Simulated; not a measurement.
# N2H3 (quartet): one geometry, many settings at distance N1–H4 along a hydrogen transfer = 1.308 Å

Aim: run N2H3 (quartet) at one geometry under a spread of methods and options, and see what each costs and gives.

The runs use an electronic-structure code, Gaussian basis; the settings change from run to run.

7 further runs of the same task are left out: 6 that didn't finish, 1 set aside as unsound or not needed.

## (1) The system

The geometry derives from fragments relaxed apart (PBE0/def2-TZVP) and kept rigid, so it is no stationary point. A hydrogen atom is moved between rigid fragments.

5 atoms, charge 0, spin multiplicity 4.

Atoms are counted from 1 here; the program's logs count them from 0.

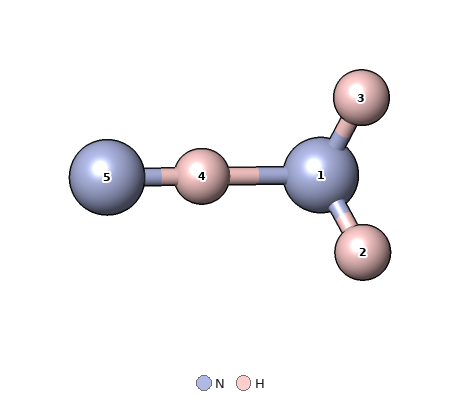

The structure; nitrogen light blue, hydrogen pink; atoms are numbered from 1 in the order of the file.

## (2) CCSD(T)/cc-pVDZ

in.yaml

```yaml
crystal:
  periodic: [false, false, false]
  atoms:
    - {symbol: N, position_ang: [-1.082791, -0.018366, -0.028586]}
    - {symbol: H, position_ang: [-1.380071, 0.949467, -0.028586]}
    - {symbol: H, position_ang: [-1.380071, -0.420665, 0.851673]}
    - {symbol: H, position_ang: [0.225209, -0.018366, -0.028587]}
    - {symbol: N, position_ang: [1.265209, -0.018365, -0.028587]}
basis:
  gaussian: {orbitals: cc-pVDZ}
magnetization: {spin_polarized: true, initial_magnetization: 3}
hamiltonian: {xc: {name: PBE}}
correlation: {method: ccsd_t, electrons: outside_noble_gas}
scf: {lower_state_search: off}
output: {forces: true}
```

On the command line:

```bash
dft run in.yaml --threads 1 --pin off --events-out ev --progress --plain --max-ram 2393MiB
```

The program printed, shortened:

```text
Functional definition: PBE
  name "PBE"
  cite "Perdew, Burke & Ernzerhof, Phys. Rev. Lett. 77, 3865 (1996) doi:10.1103/PhysRevLett.77.3865"
  parent pbe
[...]
404 factors; integrals over basis functions are off by at most 1.1e-3 eV
[...]
mean field -3019.27010530 eV, -110.9561298349 hartree, gradient 2.7e-6 eV, S^2 3.755437; 0 other end points of the search recorded, 0 dependent functions left out
2 core orbitals not correlated: weight in the atoms' cores, before any rotation towards them, 1.000 or more for the frozen orbitals, at most 0.000 for the correlated occupied ones
reference -3006.10141852 eV, -110.4721895220 hartree; 8, 5 occupied and 33, 36 virtual orbitals, 404 factors
second order -7.93848477 eV of doubles, -0.41413105 eV of singles
cycle   1  -8.57957363 eV  change   -2.2e-1 eV  update   6.7e-2
[...]
cycle  15  -8.89682634 eV  change    2.1e-6 eV  update   2.8e-6
perturbative correction -0.20311437 eV, -0.0074643155 hartree
[...]
Total energy: -3015.20135924 eV, -110.8066061751 hartree
Atom 0 at    -1.082791    -0.018366    -0.028586 Å, force    -1.326725    -1.005740    -1.565444 eV/Å
Atom 1 at    -1.380071     0.949467    -0.028586 Å, force    -0.029955     0.957118     0.351658 eV/Å
Atom 2 at    -1.380071    -0.420665     0.851673 Å, force    -0.029955    -0.078007     1.016688 eV/Å
Atom 3 at     0.225209    -0.018366    -0.028587 Å, force    -3.160566     0.050885     0.079205 eV/Å
Atom 4 at     1.265209    -0.018365    -0.028587 Å, force     4.547202     0.075744     0.117893 eV/Å
Dipole moment:    -0.308780     0.175362     0.272952 e Å
Checks for a lower state left out: starts, cluster_reference, orbital_swaps, neighbouring_geometries, increment
```

It took 4.6 s on 1 thread of Arm Neoverse V2, shared host.

From the report: ⟨S²⟩ of the determinant 3.755 (pure quartet: 3.75); correlation -9.0999 eV; T1 0.025; largest double amplitude 0.04. The orbitals are Kohn-Sham ones, so correlation energy and T1 don't compare with those on Hartree-Fock orbitals.

## (3) BCCD/6-31G

in.yaml: that of step 2 with these lines changed.

```diff
@@ -9,7 +9,5 @@
 basis:
-  gaussian: {orbitals: cc-pVDZ}
+  gaussian: {orbitals: 6-31G}
 magnetization: {spin_polarized: true, initial_magnetization: 3}
-hamiltonian: {xc: {name: PBE}}
-correlation: {method: ccsd_t, electrons: outside_noble_gas}
-scf: {lower_state_search: off}
-output: {forces: true}
+hamiltonian: {xc: {name: B3LYP}}
+correlation: {method: bccd, electrons: outside_noble_gas}
```

Launched as before.

The program printed, shortened:

```text
Functional definition: B3LYP
  name "B3LYP"
  cite "Stephens, Devlin, Chabalowski & Frisch, J. Phys. Chem. 98, 11623 (1994) doi:10.1021/j100096a001"
  cite "Becke, Phys. Rev. A 38, 3098 (1988) doi:10.1103/PhysRevA.38.3098"
  cite "Lee, Yang & Parr, Phys. Rev. B 37, 785 (1988) doi:10.1103/PhysRevB.37.785"
  cite "Vosko, Wilk & Nusair, Can. J. Phys. 58, 1200 (1980) doi:10.1139/p80-159"
[...]
360 factors; integrals over basis functions are off by at most 2.4e-4 eV
[...]
mean field -3022.02067723 eV, -111.0572114891 hartree, gradient 1.9e-6 eV, S^2 3.758281; 0 other end points of the search recorded, 0 dependent functions left out
2 core orbitals not correlated: weight in the atoms' cores, before any rotation towards them, 1.000 or more for the frozen orbitals, at most 0.000 for the correlated occupied ones
reference -3004.96385133 eV, -110.4303846988 hartree; 8, 5 occupied and 14, 17 virtual orbitals, 360 factors
second order -4.57610820 eV of doubles, -0.24234310 eV of singles
cycle   1  -4.98645125 eV  change   -1.7e-1 eV  update   6.0e-2
[...]
cycle  13  -5.22146880 eV  change    9.6e-6 eV  update   1.3e-5
Total energy: -3010.18532013 eV, -110.6222701381 hartree
```

It took 1 s on 1 thread of Arm Neoverse V2, shared host.

From the report: ⟨S²⟩ of the determinant 3.758 (pure quartet: 3.75); correlation -5.2215 eV; largest double amplitude 0.04.

## (4) CASSCF(13,8)/def2-SVP

in.yaml: that of step 3 with these lines changed.

```diff
@@ -9,5 +9,5 @@
 basis:
-  gaussian: {orbitals: 6-31G}
-magnetization: {spin_polarized: true, initial_magnetization: 3}
-hamiltonian: {xc: {name: B3LYP}}
-correlation: {method: bccd, electrons: outside_noble_gas}
+  gaussian: {orbitals: def2-SVP, point_charges: [{charge: -0.50, position_ang: [5.251, 0.913, -0.325]}]}
+magnetization: {spin_polarized: false, initial_magnetization: 3}
+correlation: {active_space: {window: {electrons: 13, orbitals: 8}, states: [{multiplicity: 4, weights: [0.5, 1, 0.5]}], root: 1}}
+output: {forces: true}
```

Launched as before.

The program printed, shortened:

```text
Functional definition: HF
  name "HF"
  cite "Fock, Z. Phys. 61, 126 (1930) doi:10.1007/BF01340294"
  parent pbe
[...]
801 factors; integrals over basis functions are off by at most 1.8e-7 eV
[...]
mean field -3003.46950042 eV, -110.3754683156 hartree, gradient 3.2e-6 eV, S^2 3.750000; 1 other end points of the search recorded, 0 dependent functions left out
reference -3003.46950042 eV, -110.3754683156 hartree; 10, 7 occupied and 33, 36 virtual orbitals, 801 factors
state -3003.31471955 eV, -110.3697802237 hartree
state -3001.17135357 eV, -110.2910129767 hartree
state -3000.08841823 eV, -110.2512158369 hartree
[...]
Total energy: -3001.17135357 eV, -110.2910129767 hartree
Atom 0 at    -1.082791    -0.018366    -0.028586 Å, force    -4.956866     2.360181     3.698285 eV/Å
Atom 1 at    -1.380071     0.949467    -0.028586 Å, force     0.074751    -0.313006    -1.992034 eV/Å
Atom 2 at    -1.380071    -0.420665     0.851673 Å, force     0.062674    -1.679942    -1.118432 eV/Å
Atom 3 at     0.225209    -0.018366    -0.028587 Å, force     1.483286    -0.263006    -0.507500 eV/Å
Atom 4 at     1.265209    -0.018365    -0.028587 Å, force     3.233145    -0.139189    -0.068364 eV/Å
Dipole moment:    -0.727284     0.125931     0.180562 e Å
```

It took 1.8 s on 1 thread of Arm Neoverse V2, shared host.

From the report: 56 determinants; active occupations (of the averaged states) 2.00, 2.00, 2.00, 1.87, 1.53, 1.34, 1.25, 1.01.

## (5) CISD/cc-pVDZ

in.yaml

```yaml
crystal:
  periodic: [false, false, false]
  atoms:
    - {symbol: N, position_ang: [-1.082791, -0.018366, -0.028586]}
    - {symbol: H, position_ang: [-1.380071, 0.949467, -0.028586]}
    - {symbol: H, position_ang: [-1.380071, -0.420665, 0.851673]}
    - {symbol: H, position_ang: [0.225209, -0.018366, -0.028587]}
    - {symbol: N, position_ang: [1.265209, -0.018365, -0.028587]}
basis:
  gaussian: {orbitals: cc-pVDZ}
magnetization: {spin_polarized: false, initial_magnetization: 3}
correlation: {active_space: {ras: {orbitals: [5, 3, 33], electrons: 13, max_holes: 2, max_particles: 2}, fixed_orbitals: true}}
output: {forces: true}
```

Launched as before.

The program printed, shortened:

```text
Functional definition: HF
  name "HF"
  cite "Fock, Z. Phys. 61, 126 (1930) doi:10.1007/BF01340294"
  parent pbe
[...]
404 factors; integrals over basis functions are off by at most 1.1e-3 eV
[...]
mean field -3006.42729804 eV, -110.4841653734 hartree, gradient 8.9e-6 eV, S^2 3.750000; 0 other end points of the search recorded, 0 dependent functions left out
reference -3006.42729804 eV, -110.4841653734 hartree; 10, 7 occupied and 33, 36 virtual orbitals, 404 factors
state -3014.42381703 eV, -110.7780320259 hartree
[...]
Total energy: -3014.42381703 eV, -110.7780320259 hartree
Atom 0 at    -1.082791    -0.018366    -0.028586 Å, force    -1.734790    -0.849745    -1.322635 eV/Å
Atom 1 at    -1.380071     0.949467    -0.028586 Å, force     0.076418     0.700174     0.343922 eV/Å
Atom 2 at    -1.380071    -0.420665     0.851673 Å, force     0.076418     0.021761     0.779777 eV/Å
Atom 3 at     0.225209    -0.018366    -0.028587 Å, force    -2.379292     0.040637     0.063254 eV/Å
Atom 4 at     1.265209    -0.018365    -0.028587 Å, force     3.961246     0.087173     0.135683 eV/Å
Dipole moment:    -0.362346     0.180828     0.281461 e Å
```

Wall time 14 s (1 thread of Arm Neoverse V2, shared host).

From the report: 180,876 determinants.

## (6) All runs side by side

Where basis and cores are those of an earlier UCCSDT(Q)/cc-pVDZ run (-3015.2761 eV), and the state is the same kind, the miss against it is given.

| level | correlated | functions | energy (eV) | from UCCSDT(Q) (meV) | time |
| --- | --- | --- | --- | --- | --- |
| CCSD(T)/cc-pVDZ (on PBE orbitals) | outside noble gas | 43 | -3015.2014 | 74.7 | 4.6 s |
| BCCD/6-31G (on B3LYP orbitals) | outside noble gas | 24 | -3010.1853 |  | 1 s |
| CASSCF(13,8)/def2-SVP (excited root 1 of an average, beside a point charge) |  | 43 | -3001.1714 |  | 1.8 s |
| CISD/cc-pVDZ | valence | 43 | -3014.4238 |  | 14 s |

## (7) Summary of results

| quantity | value |
| --- | --- |
| runs | 4 |
| quickest | BCCD/6-31G (on B3LYP orbitals), 1 s |
| slowest | CISD/cc-pVDZ, 14 s |

Total energies in different bases, with other cores or another treatment of relativity can't be set against each other. CISD/cc-pVDZ took 14 times as long as BCCD/6-31G (on B3LYP orbitals); the jobs differ in more than the method. Cores frozen from Kohn-Sham orbitals shift the total energy.
